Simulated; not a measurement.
**C3H5F3O: single points with varied inputs**

Aim: run C3H5F3O under a spread of inputs, and see what each costs and gives.

The runs use an electronic-structure code, Gaussian basis; the settings change from run to run.

## Step 1: The molecule

The geometry comes from an earlier relaxation with PBE0-D4 in a triple-zeta def2 set; it is a stationary point, not always the lowest conformer.

12 atoms, charge 0, spin multiplicity 1.

Atoms are counted from 1 here; the program's logs count them from 0.

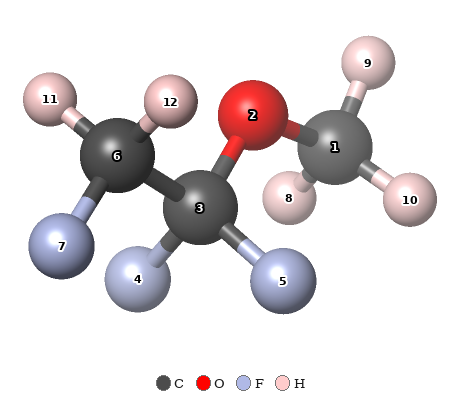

The geometry (carbon dark grey, oxygen red, fluorine light blue, hydrogen pink); atoms are numbered from 1 in the order of the file.

## Step 2: revPBE0/cc-pVDZ

This run has high accuracy, the search for lower states set to full.

Contents of in.yaml:

```yaml
crystal:
  periodic: [false, false, false]
  atoms:
    - {symbol: C, position_ang: [-1.488863, 1.094053, -0.410898]}
    - {symbol: O, position_ang: [-0.473270, 0.526099, 0.412098]}
    - {symbol: C, position_ang: [0.350899, -0.353141, -0.189972]}
    - {symbol: F, position_ang: [-0.336224, -1.401514, -0.713209]}
    - {symbol: F, position_ang: [0.994357, 0.210304, -1.245360]}
    - {symbol: C, position_ang: [1.350493, -0.838098, 0.840139]}
    - {symbol: F, position_ang: [2.206410, -1.738959, 0.272976]}
    - {symbol: H, position_ang: [-2.153431, 0.318987, -0.796156]}
    - {symbol: H, position_ang: [-2.046876, 1.769386, 0.233269]}
    - {symbol: H, position_ang: [-1.049079, 1.653288, -1.238320]}
    - {symbol: H, position_ang: [0.806936, -1.315136, 1.658418]}
    - {symbol: H, position_ang: [1.915549, 0.019731, 1.210917]}
basis:
  gaussian: {orbitals: cc-pVDZ}
hamiltonian: {xc: {name: revPBE0}}
accuracy: high
scf: {lower_state_search: full}
output: {forces: true}
```

Launch:

```console
dft run in.yaml --threads 4 --pin off --events-out ev --progress --plain --max-ram 11315MiB
```

Standard output, shortened:

```text
Functional definition: revPBE0
  name "revPBE0"
  cite "Zhang & Yang, Phys. Rev. Lett. 80, 890 (1998) doi:10.1103/PhysRevLett.80.890"
  cite "Adamo & Barone, J. Chem. Phys. 110, 6158 (1999) doi:10.1063/1.478522"
  cite "Perdew, Burke & Ernzerhof, Phys. Rev. Lett. 77, 3865 (1996) doi:10.1103/PhysRevLett.77.3865"
[...]
2920 factors; integrals over basis functions are off by at most 7.7e-9 eV
[...]
mean field -13384.21917632 eV, -491.8609825802 hartree, gradient 1.6e-8 eV, S^2 0.000000; 0 other end points of the search recorded, 0 dependent functions left out
[...]
reference -13384.21917908 eV, -491.8609826816 hartree; 29, 29 occupied and 94, 94 virtual orbitals, 2920 factors
Total energy: -13384.21917908 eV, -491.8609826816 hartree
Atom 0 at    -1.488863     1.094053    -0.410898 Å, force     0.083801    -0.054435     0.045951 eV/Å
Atom 1 at    -0.473270     0.526099     0.412098 Å, force    -0.104876     0.197956     0.333514 eV/Å
Atom 2 at     0.350899    -0.353141    -0.189972 Å, force     0.155085    -0.088277     0.116327 eV/Å
Atom 3 at    -0.336224    -1.401514    -0.713209 Å, force    -0.211946    -0.305606    -0.136243 eV/Å
Atom 4 at     0.994357     0.210304    -1.245360 Å, force     0.189149     0.179484    -0.296869 eV/Å
Atom 5 at     1.350493    -0.838098     0.840139 Å, force    -0.039605     0.000354    -0.097313 eV/Å
Atom 6 at     2.206410    -1.738959     0.272976 Å, force     0.210295    -0.222691    -0.145933 eV/Å
Atom 7 at    -2.153431     0.318987    -0.796156 Å, force    -0.188517    -0.207001    -0.121414 eV/Å
Atom 8 at    -2.046876     1.769386     0.233269 Å, force    -0.159596     0.191776     0.180723 eV/Å
Atom 9 at    -1.049079     1.653288    -1.238320 Å, force     0.109361     0.152735    -0.240410 eV/Å
Atom 10 at     0.806936    -1.315136     1.658418 Å, force    -0.152953    -0.080897     0.233579 eV/Å
Atom 11 at     1.915549     0.019731     1.210917 Å, force     0.109802     0.236601     0.128088 eV/Å
Dipole moment:    -0.334421     0.357068     0.239654 e Å
```

Wall time 3.5 s (4 threads of Intel Xeon 6975P-C, shared host); peak memory 0.62 GiB.

Largest force 0.402 eV/Å, dipole 2.62 D.

## Step 3: B97M-V/def2-SVPD

This run has unrestricted orbitals.

Edit in.yaml of step 2 so:

```diff
@@ -16,6 +16,4 @@
 basis:
-  gaussian: {orbitals: cc-pVDZ}
-hamiltonian: {xc: {name: revPBE0}}
-accuracy: high
-scf: {lower_state_search: full}
-output: {forces: true}
+  gaussian: {orbitals: def2-SVPD}
+magnetization: {spin_polarized: true, initial_magnetization: 0}
+hamiltonian: {xc: {name: B97M-V}}
```

The command is unchanged.

Standard output, shortened:

```text
Functional definition: B97M-V
  name "B97M-V"
  cite "Mardirossian & Head-Gordon, J. Chem. Phys. 142, 074111 (2015) doi:10.1063/1.4907719"
  cite "Becke, J. Chem. Phys. 107, 8554 (1997) doi:10.1063/1.475007"
  cite "Vydrov & Van Voorhis, J. Chem. Phys. 133, 244103 (2010) doi:10.1063/1.3521275"
  # Of w^i u^j: cxij and so on, Table III.
[...]
  gx(w, u) = cx00 + cx01*u + cx02*u^2 + (cx10 + cx11*u)*w
  gss(w, u) = css00 + css02*u^2 + css10*w + (css32*w^3 + css42*w^4)*u^2
  gos(w, u) = cos00 + cos01*u + cos03*u^3 + cos10*w + cos32*w^3*u^2
[...]
      + integral(e_c_pw_mod_opposite_spin*gos(b97_w_opposite, b97_u_opposite)) + vv10(b, c)
1567 factors; their error is unknown
[...]
mean field -13376.64419648 eV, -491.5826072056 hartree, gradient 8.2e-5 eV, S^2 0.000000; 0 other end points of the search recorded, 0 dependent functions left out
reference -13376.64426822 eV, -491.5826098420 hartree; 29, 29 occupied and 163, 163 virtual orbitals, 1567 factors
Total energy: -13376.64426822 eV, -491.5826098420 hartree
```

It took 6.5 s on 4 threads of Intel Xeon 6975P-C, shared host.

⟨S²⟩ 0.000.

## Step 4: B2GP-PLYP/6-31G

Edit in.yaml of step 3 so:

```diff
@@ -16,4 +16,3 @@
 basis:
-  gaussian: {orbitals: def2-SVPD}
-magnetization: {spin_polarized: true, initial_magnetization: 0}
-hamiltonian: {xc: {name: B97M-V}}
+  gaussian: {orbitals: 6-31G}
+hamiltonian: {xc: {name: B2GP-PLYP}}
```

Launched as before.

Standard output, shortened:

```text
Functional definition: B2GP-PLYP
  name "B2GP-PLYP"
  cite "Karton, Tarnopolsky, Lamère, Schatz & Martin, J. Phys. Chem. A 112, 12868 (2008) doi:10.1021/jp801805p"
  cite "Becke, Phys. Rev. A 38, 3098 (1988) doi:10.1103/PhysRevA.38.3098"
  cite "Lee, Yang & Parr, Phys. Rev. B 37, 785 (1988) doi:10.1103/PhysRevB.37.785"
[...]
841 factors; integrals over basis functions are off by at most 1.8e-4 eV
[...]
mean field -13358.55851635 eV, -490.9179707196 hartree, gradient 1.0e-5 eV, S^2 0.000000; 0 other end points of the search recorded, 0 dependent functions left out
7 core orbitals not correlated: weight in the atoms' cores, before any rotation towards them, 1.000 or more for the frozen orbitals, at most 0.000 for the correlated occupied ones
reference -13358.55859551 eV, -490.9179736289 hartree; 22, 22 occupied and 44, 44 virtual orbitals, 841 factors
second order -23.57607623 eV of doubles, -0.00000000 eV of singles
Total energy: -13367.04598296 eV, -491.2298793645 hartree
```

Run time: 0.65 s. Hardware: 4 threads of Intel Xeon 6975P-C, shared host.

## Step 5: B2GP-PLYP/def2-TZVPP

This run has density fitting with cc-pVTZ-jkfit.

Edit in.yaml of step 4 so:

```diff
@@ -16,3 +16,4 @@
 basis:
-  gaussian: {orbitals: 6-31G}
+  gaussian: {orbitals: def2-TZVPP, fitting: {mean_field: cc-pVTZ-jkfit}}
 hamiltonian: {xc: {name: B2GP-PLYP}}
+output: {forces: true}
```

Same command.

Standard output, shortened:

```text
Functional definition: B2GP-PLYP
  name "B2GP-PLYP"
  cite "Karton, Tarnopolsky, Lamère, Schatz & Martin, J. Phys. Chem. A 112, 12868 (2008) doi:10.1021/jp801805p"
  cite "Becke, Phys. Rev. A 38, 3098 (1988) doi:10.1103/PhysRevA.38.3098"
  cite "Lee, Yang & Parr, Phys. Rev. B 37, 785 (1988) doi:10.1103/PhysRevB.37.785"
[...]
703 factors; integrals over basis functions are off by at most 8.3e-1 eV
[...]
mean field -13368.70469446 eV, -491.2908358881 hartree, gradient 6.3e-6 eV, S^2 0.000000; 0 other end points of the search recorded, 0 dependent functions left out
7 core orbitals not correlated: weight in the atoms' cores, before any rotation towards them, 1.000 or more for the frozen orbitals, at most 0.000 for the correlated occupied ones
reference -13368.70480778 eV, -491.2908400522 hartree; 22, 22 occupied and 258, 258 virtual orbitals, 703 factors
[...]
Atom 2 at     0.350899    -0.353141    -0.189972 Å, force     0.109504    -0.060991     0.086517 eV/Å
Atom 3 at    -0.336224    -1.401514    -0.713209 Å, force    -0.042612    -0.052067    -0.027503 eV/Å
Atom 4 at     0.994357     0.210304    -1.245360 Å, force     0.029338     0.033429    -0.056393 eV/Å
Atom 5 at     1.350493    -0.838098     0.840139 Å, force    -0.128614     0.203954     0.290086 eV/Å
Atom 6 at     2.206410    -1.738959     0.272976 Å, force     0.095754    -0.100997    -0.067959 eV/Å
Atom 7 at    -2.153431     0.318987    -0.796156 Å, force     0.127095     0.131817     0.070380 eV/Å
Atom 8 at    -2.046876     1.769386     0.233269 Å, force     0.101448    -0.120267    -0.108954 eV/Å
Atom 9 at    -1.049079     1.653288    -1.238320 Å, force    -0.069912    -0.106136     0.149448 eV/Å
Atom 10 at     0.806936    -1.315136     1.658418 Å, force     0.111200     0.084569    -0.169357 eV/Å
Atom 11 at     1.915549     0.019731     1.210917 Å, force    -0.105247    -0.174824    -0.081354 eV/Å
Dipole moment:    -0.349149     0.378677     0.267890 e Å
```

Run time: 7 s. Hardware: 4 threads of Intel Xeon 6975P-C, shared host; peak memory 0.77 GiB.

Largest force 0.390 eV/Å, dipole 2.79 D.

## Step 6: B3LYP/x2c-TZVPPall

This run has charge +1, multiplicity 2, restricted open-shell orbitals, finite nuclei, D3(BJ) dispersion, the search for lower states set to light.

Edit in.yaml of step 5 so:

```diff
@@ -16,4 +16,6 @@
 basis:
-  gaussian: {orbitals: def2-TZVPP, fitting: {mean_field: cc-pVTZ-jkfit}}
-hamiltonian: {xc: {name: B2GP-PLYP}}
-output: {forces: true}
+  gaussian: {orbitals: x2c-TZVPPall, nuclear_model: gaussian}
+total_charge: 1
+magnetization: {spin_polarized: false, initial_magnetization: 1}
+hamiltonian: {xc: {name: B3LYP}, dispersion: d3bj}
+scf: {lower_state_search: light}
```

The command is unchanged.

Standard output, shortened:

```text
Functional definition: B3LYP
  name "B3LYP"
  cite "Stephens, Devlin, Chabalowski & Frisch, J. Phys. Chem. 98, 11623 (1994) doi:10.1021/j100096a001"
  cite "Becke, Phys. Rev. A 38, 3098 (1988) doi:10.1103/PhysRevA.38.3098"
  cite "Lee, Yang & Parr, Phys. Rev. B 37, 785 (1988) doi:10.1103/PhysRevB.37.785"
  cite "Vosko, Wilk & Nusair, Can. J. Phys. 58, 1200 (1980) doi:10.1139/p80-159"
[...]
1454 factors; their error is unknown
[...]
mean field -13394.30972795 eV, -492.2318035130 hartree, gradient 9.6e-6 eV, S^2 0.750000; 8 other end points of the search recorded, 0 dependent functions left out
reference -13394.30996302 eV, -492.2318121515 hartree; 29, 28 occupied and 258, 259 virtual orbitals, 1454 factors
Total energy: -13394.64539495 eV, -492.2441390477 hartree
Relativity: scalar
```

Wall time 17 s (4 threads of Intel Xeon 6975P-C, shared host); peak memory 1.2 GiB.

(Continued in part 2 of 2.)
